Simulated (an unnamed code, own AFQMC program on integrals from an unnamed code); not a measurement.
# ZrCl (doublet): quantum Monte Carlo beside coupled cluster at distance Zr1–Cl2 = 2.809 Å, def2-SVP

Aim: compute ZrCl (doublet) with auxiliary-field quantum Monte Carlo on the same integrals as coupled cluster, and set the energies side by side.

Method: def2-SVP, frozen cores; program: unnamed code, Gaussian basis, and an in-house AFQMC program on its integrals; all values are calculated.

To be run: PBE (unrestricted); r2SCAN (unrestricted); PBE0 (unrestricted); B3LYP (unrestricted); wB97M-V (unrestricted); B2PLYP (unrestricted); CCSD(T) on ROHF; Phaseless AFQMC, CISD trial on ROHF; CCSD(T) on UHF; Phaseless AFQMC, CISD trial on UHF; Phaseless AFQMC, single-determinant trial on UHF; Free-projection AFQMC, CISD trial on UHF.

5 further runs of the same task are left out: 5 that didn't finish. Runs told in other sessions of the task aren't counted.

## (1) The system

The geometry derives from a PBE0/def2-TZVP stationary point (not a proven minimum). One bond is set to the value named and the two fragments are kept rigid. No spin-orbit coupling is included. Elements past krypton take def2 core potentials.

2 atoms, charge 0, spin multiplicity 2.

Atoms are counted from 1 here; the program's logs count them from 0.

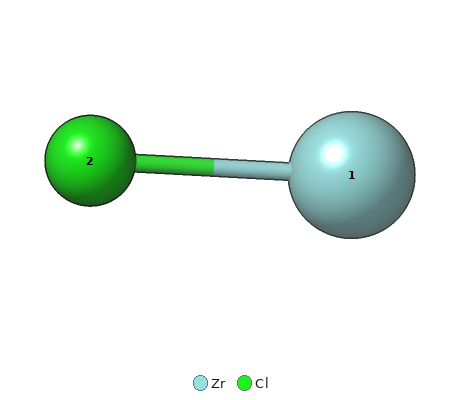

The structure; zirconium light teal, chlorine green; atoms are numbered from 1 in the order of the file.

## (2) PBE (unrestricted)

File in.yaml:

```yaml
crystal:
  periodic: [false, false, false]
  atoms:
    - {symbol: Zr, position_ang: [0.000000, 0.000000, 0.000000]}
    - {symbol: Cl, position_ang: [0.000000, 0.000000, 2.809000]}
basis:
  gaussian: {orbitals: def2-SVP}
magnetization: {spin_polarized: true, initial_magnetization: 1}
hamiltonian: {xc: {name: PBE}}
output: {orbitals: {seedname: orbitals}}
```

Command:

```console
dft run in.yaml --threads 1 --pin off --events-out ev --progress --plain --max-ram 1382MiB
```

Standard output:

```text
Functional definition: PBE
  name "PBE"
  cite "Perdew, Burke & Ernzerhof, Phys. Rev. Lett. 77, 3865 (1996) doi:10.1103/PhysRevLett.77.3865"
  parent pbe
  parameter kappa = 0.804
  parameter beta = 0.06672455060314922
  exchange = pbe_x(kappa = kappa, mu = beta*pi^2/3)
  correlation = pbe_c(beta = beta)
473 factors; their error is unknown
mean field evaluation 1: about -13790.4054 eV, gradient 1.1e1 eV
mean field evaluation 2: about -13738.4581 eV, gradient 1.0e2 eV
mean field evaluation 4: about -13791.1180 eV, gradient 6.2e0 eV
mean field evaluation 8: about -13791.4744 eV, gradient 3.0e-1 eV
mean field evaluation 16: about -13791.4540 eV, gradient 4.2e-3 eV
mean field evaluation 32: about -13791.7094 eV, gradient 1.9e-5 eV
mean field evaluation 64: about -13791.2271 eV, gradient 1.1e-1 eV
mean field evaluation 96: about -13791.4480 eV, gradient 4.6e-1 eV
mean field evaluation 128: about -13791.6265 eV, gradient 7.8e-1 eV
mean field evaluation 160: about -13791.1435 eV, gradient 1.0e-3 eV
mean field evaluation 192: about -13791.5025 eV, gradient 5.8e-1 eV
mean field -13791.70939150 eV, -506.8359717813 hartree, gradient 4.8e-6 eV, S^2 1.577957; 8 other end points of the search recorded, 0 dependent functions left out
reference -13791.70943071 eV, -506.8359732221 hartree; 15, 14 occupied and 34, 35 virtual orbitals, 473 factors
Total energy: -13791.70943071 eV, -506.8359732221 hartree
```

Run time: 11 s. Hardware: 1 thread of Intel Xeon 6975P-C (Granite Rapids), shared host.

From the report: ⟨S²⟩ of the determinant 1.578 (pure doublet: 0.75). The determinant of PBE (⟨S²⟩ 1.58) is far from a pure spin state, so its energy mixes those of several spin states; that is harmless only where they are near-degenerate.

## (3) r2SCAN (unrestricted)

Edit in.yaml of step 2 so:

```diff
@@ -8,3 +8,2 @@
 magnetization: {spin_polarized: true, initial_magnetization: 1}
-hamiltonian: {xc: {name: PBE}}
-output: {orbitals: {seedname: orbitals}}
+hamiltonian: {xc: {name: r2SCAN}}
```

The command is unchanged.

Standard output, shortened:

```text
Functional definition: r2SCAN
  name "r2SCAN"
  cite "Furness, Kaplan, Ning, Perdew & Sun, J. Phys. Chem. Lett. 11, 8208 (2020) doi:10.1021/acs.jpclett.0c02405"
  cite "Furness, Kaplan, Ning, Perdew & Sun, J. Phys. Chem. Lett. 11, 9248 (2020) doi:10.1021/acs.jpclett.0c03077"
  parent r2scan
[...]
473 factors; their error is unknown
[...]
mean field -13796.50639620 eV, -507.0122584524 hartree, gradient 1.0e-5 eV, S^2 1.652805; 16 other end points of the search recorded, 0 dependent functions left out
reference -13796.50642924 eV, -507.0122596667 hartree; 15, 14 occupied and 34, 35 virtual orbitals, 473 factors
Total energy: -13796.50642924 eV, -507.0122596667 hartree
```

Wall time 27 s (1 thread of Intel Xeon 6975P-C (Granite Rapids), shared host).

From the report: ⟨S²⟩ of the determinant 1.653 (pure doublet: 0.75). The determinant of r2SCAN (⟨S²⟩ 1.65) is far from a pure spin state, so its energy mixes those of several spin states; that is harmless only where they are near-degenerate.

## (4) PBE0 (unrestricted)

Edit in.yaml of step 3 so:

```diff
@@ -8,2 +8,3 @@
 magnetization: {spin_polarized: true, initial_magnetization: 1}
-hamiltonian: {xc: {name: r2SCAN}}
+hamiltonian: {xc: {name: PBE0}}
+output: {orbitals: {seedname: orbitals}}
```

The command is unchanged.

Standard output, shortened:

```text
Functional definition: PBE0
  name "PBE0"
  cite "Adamo & Barone, J. Chem. Phys. 110, 6158 (1999) doi:10.1063/1.478522"
  cite "Perdew, Burke & Ernzerhof, Phys. Rev. Lett. 77, 3865 (1996) doi:10.1103/PhysRevLett.77.3865"
  parent pbe
[...]
488 factors; integrals over basis functions are off by at most 5.9e-4 eV
[...]
mean field -13792.12914471 eV, -506.8513974273 hartree, gradient 2.5e-6 eV, S^2 1.623690; 14 other end points of the search recorded, 0 dependent functions left out
reference -13792.12917491 eV, -506.8513985370 hartree; 15, 14 occupied and 34, 35 virtual orbitals, 488 factors
Total energy: -13792.12917491 eV, -506.8513985370 hartree
```

It took 10 s on 1 thread of Intel Xeon 6975P-C (Granite Rapids), shared host.

From the report: ⟨S²⟩ of the determinant 1.624 (pure doublet: 0.75). The determinant of PBE0 (⟨S²⟩ 1.62) is far from a pure spin state, so its energy mixes those of several spin states; that is harmless only where they are near-degenerate.

## (5) B3LYP (unrestricted)

Edit in.yaml of step 4 so:

```diff
@@ -8,3 +8,2 @@
 magnetization: {spin_polarized: true, initial_magnetization: 1}
-hamiltonian: {xc: {name: PBE0}}
-output: {orbitals: {seedname: orbitals}}
+hamiltonian: {xc: {name: B3LYP}}
```

Launched as before.

Standard output, shortened:

```text
Functional definition: B3LYP
  name "B3LYP"
  cite "Stephens, Devlin, Chabalowski & Frisch, J. Phys. Chem. 98, 11623 (1994) doi:10.1021/j100096a001"
  cite "Becke, Phys. Rev. A 38, 3098 (1988) doi:10.1103/PhysRevA.38.3098"
  cite "Lee, Yang & Parr, Phys. Rev. B 37, 785 (1988) doi:10.1103/PhysRevB.37.785"
  cite "Vosko, Wilk & Nusair, Can. J. Phys. 58, 1200 (1980) doi:10.1139/p80-159"
[...]
488 factors; integrals over basis functions are off by at most 5.9e-4 eV
[...]
mean field -13797.50006040 eV, -507.0487749384 hartree, gradient 5.9e-6 eV, S^2 1.551359; 14 other end points of the search recorded, 0 dependent functions left out
reference -13797.50025316 eV, -507.0487820219 hartree; 15, 14 occupied and 34, 35 virtual orbitals, 488 factors
Total energy: -13797.50025316 eV, -507.0487820219 hartree
```

It took 11 s on 1 thread of Intel Xeon 6975P-C (Granite Rapids), shared host.

From the report: ⟨S²⟩ of the determinant 1.551 (pure doublet: 0.75). The determinant of B3LYP (⟨S²⟩ 1.55) is far from a pure spin state, so its energy mixes those of several spin states; that is harmless only where they are near-degenerate.

## (6) wB97M-V (unrestricted)

Edit in.yaml of step 5 so:

```diff
@@ -8,2 +8,3 @@
 magnetization: {spin_polarized: true, initial_magnetization: 1}
-hamiltonian: {xc: {name: B3LYP}}
+hamiltonian: {xc: {name: wB97M-V}}
+output: {orbitals: {seedname: orbitals}}
```

Launched as before.

Standard output, shortened:

```text
Functional definition: wB97M-V
  name "wB97M-V"
  cite "Mardirossian & Head-Gordon, J. Chem. Phys. 144, 214110 (2016) doi:10.1063/1.4952647"
  cite "Becke, J. Chem. Phys. 107, 8554 (1997) doi:10.1063/1.475007"
  cite "Vydrov & Van Voorhis, J. Chem. Phys. 133, 244103 (2010) doi:10.1063/1.3521275"
  # Of w^i u^j: cxij and so on, Table III.
[...]
  gx(w, u) = 1 - cx + cx01*u + cx10*w
  gss(w, u) = css00 + css04*u^4 + css10*w + css20*w^2 + css43*w^4*u^3
  gos(w, u) = cos00 + cos10*w + (cos20 + cos21*u)*w^2 + (cos60 + cos61*u)*w^6
[...]
      + integral(e_c_pw_mod_opposite_spin*gos(b97_w_opposite, b97_u_opposite)) + vv10(b, c)
488 factors; integrals over basis functions are off by at most 5.9e-4 eV
120 factors; integrals over basis functions are off by at most 7.3e-5 eV
[...]
mean field -13793.70031483 eV, -506.9091368642 hartree, gradient 5.4e-6 eV, S^2 1.413060; 8 other end points of the search recorded, 0 dependent functions left out
reference -13793.70035928 eV, -506.9091384978 hartree; 15, 14 occupied and 34, 35 virtual orbitals, 488 factors
Total energy: -13793.70035928 eV, -506.9091384978 hartree
```

Run time: 27 s. Hardware: 1 thread of Intel Xeon 6975P-C (Granite Rapids), shared host; peak memory 0.29 GiB.

From the report: ⟨S²⟩ of the determinant 1.413 (pure doublet: 0.75). The determinant of wB97M-V (⟨S²⟩ 1.41) is far from a pure spin state, so its energy mixes those of several spin states; that is harmless only where they are near-degenerate.

## (7) B2PLYP (unrestricted)

Edit in.yaml of step 6 so:

```diff
@@ -8,3 +8,3 @@
 magnetization: {spin_polarized: true, initial_magnetization: 1}
-hamiltonian: {xc: {name: wB97M-V}}
-output: {orbitals: {seedname: orbitals}}
+hamiltonian: {xc: {name: B2PLYP}}
+correlation: {electrons: outside_noble_gas}
```

Same command.

Standard output, shortened:

```text
Functional definition: B2PLYP
  name "B2PLYP"
  cite "Grimme, J. Chem. Phys. 124, 034108 (2006) doi:10.1063/1.2148954"
  cite "Becke, Phys. Rev. A 38, 3098 (1988) doi:10.1103/PhysRevA.38.3098"
  cite "Lee, Yang & Parr, Phys. Rev. B 37, 785 (1988) doi:10.1103/PhysRevB.37.785"
[...]
488 factors; integrals over basis functions are off by at most 5.9e-4 eV
[...]
mean field -13786.64138063 eV, -506.6497258171 hartree, gradient 3.4e-6 eV, S^2 1.622469; 18 other end points of the search recorded, 0 dependent functions left out
9 core orbitals not correlated: weight in the atoms' cores, before any rotation towards them, 1.000 or more for the frozen orbitals, at most 0.000 for the correlated occupied ones
reference -13786.64150211 eV, -506.6497302812 hartree; 6, 5 occupied and 34, 35 virtual orbitals, 488 factors
second order -5.72241476 eV of doubles, -0.00000000 eV of singles
Total energy: -13788.18655409 eV, -506.7065098944 hartree
```

It took 20 s on 1 thread of Intel Xeon 6975P-C (Granite Rapids), shared host.

From the report: ⟨S²⟩ of the determinant 1.622 (pure doublet: 0.75). The determinant of B2PLYP (⟨S²⟩ 1.62) is far from a pure spin state, so its energy mixes those of several spin states; that is harmless only where they are near-degenerate.

## (8) CCSD(T) on ROHF

File in.yaml:

```yaml
crystal:
  periodic: [false, false, false]
  atoms:
    - {symbol: Zr, position_ang: [0.000000, 0.000000, 0.000000]}
    - {symbol: Cl, position_ang: [0.000000, 0.000000, 2.809000]}
basis:
  gaussian: {orbitals: def2-SVP}
magnetization: {spin_polarized: false, initial_magnetization: 1}
correlation: {method: ccsd_t, electrons: outside_noble_gas, hamiltonian_folder: ham}
```

The command is unchanged.

Standard output, shortened:

```text
Functional definition: HF
  name "HF"
  cite "Fock, Z. Phys. 61, 126 (1930) doi:10.1007/BF01340294"
  parent pbe
[...]
488 factors; integrals over basis functions are off by at most 5.9e-4 eV
[...]
mean field -13764.36107291 eV, -505.8309396105 hartree, gradient 2.8e-6 eV, S^2 0.750000; 26 other end points of the search recorded, 0 dependent functions left out
[...]
determinant -13764.36107291 eV, -505.8309396105 hartree, with singles and doubles -13770.00215471 eV, -506.0382455429 hartree
determinant -13764.12262803 eV, -505.8221769229 hartree, with singles and doubles -13769.74697214 eV, -506.0288677564 hartree
determinant -13763.90469919 eV, -505.8141681857 hartree, with singles and doubles -13769.16735883 eV, -506.0075673601 hartree
determinant -13763.86009545 eV, -505.8125290282 hartree, with singles and doubles -13769.23335908 eV, -506.0099928245 hartree
[...]
determinant -13762.21622427 eV, -505.7521178768 hartree, with singles and doubles -13767.47914025 eV, -505.9455264715 hartree
determinant -13764.36107291 eV, -505.8309396105 hartree, with singles and doubles -13770.05643041 eV, -506.0402401381 hartree
determinant -13764.12262803 eV, -505.8221769229 hartree, with singles and doubles -13769.78021954 eV, -506.0300895757 hartree
[...]
unrestricted determinant -13765.05098673 eV, -505.8562934758 hartree, S^2 1.5960
9 core orbitals not correlated: weight in the atoms' cores, before any rotation towards them, 0.999 or more for the frozen orbitals, at most 0.000 for the correlated occupied ones
reference -13764.36107291 eV, -505.8309396105 hartree; 6, 5 occupied and 34, 35 virtual orbitals, 488 factors
second order -4.85939161 eV of doubles, -0.01086598 eV of singles
cycle   1  -5.69535795 eV  change   -4.5e-7 eV  update   5.2e-6
perturbative correction -0.19300858 eV, -0.0070929345 hartree
Total energy: -13770.24943944 eV, -506.0473330893 hartree
```

It took 14 s on 1 thread of Intel Xeon 6975P-C (Granite Rapids), shared host.

From the report: correlation -5.8884 eV; T1 0.080; largest double amplitude 0.12.

This run also writes the integrals to the folder ham.

## (9) Phaseless AFQMC, CISD trial on ROHF

It reads the integrals that the CCSD(T) run on this determinant wrote.

Command:

```console
afqmc ham --method phaseless --trial cisd --walkers 60 --populations 1 --least-time 40 --time-step 0.005 --steps-per-block 50 --equilibration-blocks 40 --max-blocks 300 --target-error 0.0004 --factor-cut 1e-05 --start spin_pure --seed 9295 --release-times 0.24,0.6,1.2,2,3,4.2 --release-step 0.04 --release-every 4 --taylor-order 6
```

Standard output:

```text
orbitals 40  electrons 6 5  factors 308 of 488
reference energy -505.83093961 Eh
CCSD correlation -0.20930065 Eh in 31 cycles, weight of the determinant in the CISD state 0.7386
energy of the start -506.040246 Eh
 block  time / (1/Eh)  mean weight  energy / Eh
     1     0.250  0.9998  -506.037193
     2     0.500  0.9993  -506.039942
     3     0.750  0.9998  -506.042749
     4     1.000  1.0011  -506.041958
     5     1.250  1.0001  -506.041092
     6     1.500  1.0018  -506.041734
     7     1.750  1.0004  -506.043145
     8     2.000  0.9998  -506.042763
     9     2.250  1.0018  -506.040555
    10     2.500  0.9993  -506.040742
    17     4.250  0.9998  -506.044777
    25     6.250  1.0016  -506.051209
    33     8.250  1.0010  -506.049822
    41    10.250  0.9996  -506.043246
    49    12.250  1.0012  -506.046366
    57    14.250  0.9982  -506.043050
    65    16.250  0.9973  -506.047016
    73    18.250  1.0012  -506.050748
    81    20.250  0.9968  -506.044533
    89    22.250  0.9985  -506.044676
    97    24.250  0.9996  -506.046047
   105    26.250  1.0004  -506.048890
   113    28.250  1.0034  -506.037946
   121    30.250  0.9998  -506.063730
   129    32.250  1.0002  -506.033110
   137    34.250  1.0024  -506.035542
   145    36.250  1.0009  -506.038431
   153    38.250  0.9987  -506.033222
   161    40.250  1.0011  -506.045332
   169    42.250  0.9997  -506.054485
   177    44.250  1.0004  -506.062133
   185    46.250  0.9983  -506.060572
   193    48.250  1.0012  -506.038888
   201    50.250  0.9988  -506.050930
   209    52.250  0.9978  -506.038267
   217    54.250  1.0025  -506.047905
   225    56.250  0.9986  -506.040029
   233    58.250  0.9986  -506.042469
   241    60.250  0.9997  -506.046416
   249    62.250  1.0022  -506.048188
   257    64.250  1.0014  -506.046507
   265    66.250  1.0003  -506.034301
   273    68.250  0.9997  -506.049463
   281    70.250  0.9992  -506.043120
   289    72.250  1.0023  -506.031025
   297    74.250  1.0009  -506.048524
   305    76.250  0.9996  -506.042409
   313    78.250  0.9970  -506.066595
   321    80.250  1.0021  -506.040196
   329    82.250  0.9996  -506.051281
   337    84.250  0.9994  -506.049605
blocks merged  error / Eh  count
     1  0.000483  300
     2  0.000548  150
     4  0.000649  75
     8  0.000735  37
    16  0.000857  18
    32  0.000771  9
released: time / (1/Eh)  energy / Eh  error  mean overlap
  0.24  -506.046629  0.000898  0.9944
  0.60  -506.048227  0.000983  1.0090
  1.20  -506.053504  0.001974  1.0024
  2.00  -506.051222  0.002682  1.0041
  3.00  -506.052293  0.003937  0.9797
  4.20  -506.049240  0.006832  0.9740
energy -506.046846 +/- 0.000857 Eh
```

Energy -13770.2362 ± 0.0233 eV. Caveats: constraint bias not in the error; error above the target.

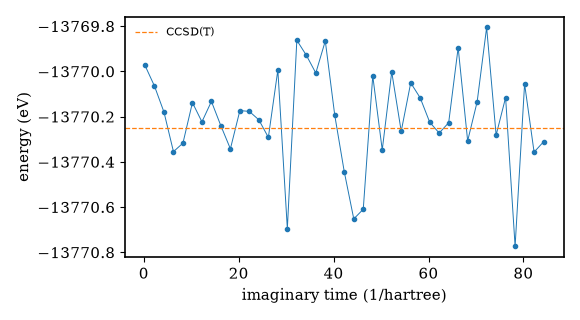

Block energies along the walk.

## (10) CCSD(T) on UHF

Edit in.yaml of step 8 so:

```diff
@@ -7,3 +7,3 @@
   gaussian: {orbitals: def2-SVP}
-magnetization: {spin_polarized: false, initial_magnetization: 1}
+magnetization: {spin_polarized: true, initial_magnetization: 1}
 correlation: {method: ccsd_t, electrons: outside_noble_gas, hamiltonian_folder: ham}
```

Command:

```console
dft run in.yaml --threads 1 --pin off --events-out ev --progress --plain --max-ram 1382MiB
```

Standard output, shortened:

```text
Functional definition: HF
  name "HF"
  cite "Fock, Z. Phys. 61, 126 (1930) doi:10.1007/BF01340294"
  parent pbe
[...]
488 factors; integrals over basis functions are off by at most 5.9e-4 eV
[...]
mean field -13765.05098673 eV, -505.8562934758 hartree, gradient 2.2e-6 eV, S^2 1.595952; 57 other end points of the search recorded, 0 dependent functions left out
determinant -13765.05098673 eV, -505.8562934758 hartree, with singles and doubles -13770.09440992 eV, -506.0416358594 hartree
determinant -13764.99834385 eV, -505.8543588856 hartree, with singles and doubles -13770.05031978 eV, -506.0400155767 hartree
determinant -13764.97024523 eV, -505.8533262804 hartree, with singles and doubles -13769.99609955 eV, -506.0380230199 hartree
determinant -13764.89679069 eV, -505.8506268757 hartree, with singles and doubles -13769.88133819 eV, -506.0338056176 hartree
[...]
determinant -13764.53420271 eV, -505.8373020131 hartree, with singles and doubles -13769.74530958 eV, -506.0288066586 hartree
determinant -13764.49612687 eV, -505.8359027521 hartree, with singles and doubles -13769.94077029 eV, -506.0359897072 hartree
determinant -13764.19838115 eV, -505.8249607984 hartree, with singles and doubles -13769.80075274 eV, -506.0308441570 hartree
[...]
9 core orbitals not correlated: weight in the atoms' cores, before any rotation towards them, 0.999 or more for the frozen orbitals, at most 0.000 for the correlated occupied ones
reference -13764.99834385 eV, -505.8543588856 hartree; 6, 5 occupied and 34, 35 virtual orbitals, 488 factors
second order -4.39330844 eV of doubles, -0.00000000 eV of singles
cycle   1  -5.13600344 eV  change    1.0e-6 eV  update   6.7e-6
perturbative correction -0.17304236 eV, -0.0063591893 hartree
WARN: the results are in doubt because among natural orbitals the method converges to other amplitudes
Total energy: -13770.30738964 eV, -506.0494627198 hartree
In doubt: among natural orbitals the method converges to other amplitudes
```

Wall time 36 s (1 thread of Intel Xeon 6975P-C (Granite Rapids), shared host).

From the report: ⟨S²⟩ of the determinant 1.713 (pure doublet: 0.75); correlation -5.3090 eV; T1 0.044; largest double amplitude 0.16. The determinant of CCSD(T) (⟨S²⟩ 1.71) is far from a pure spin state, so its energy mixes those of several spin states; high orders of coupled cluster remove much of that, low ones don't. The program marks this result as in doubt; its last lines say why.

This run also writes the integrals to the folder ham.

(Continued in part 2 of 2.)
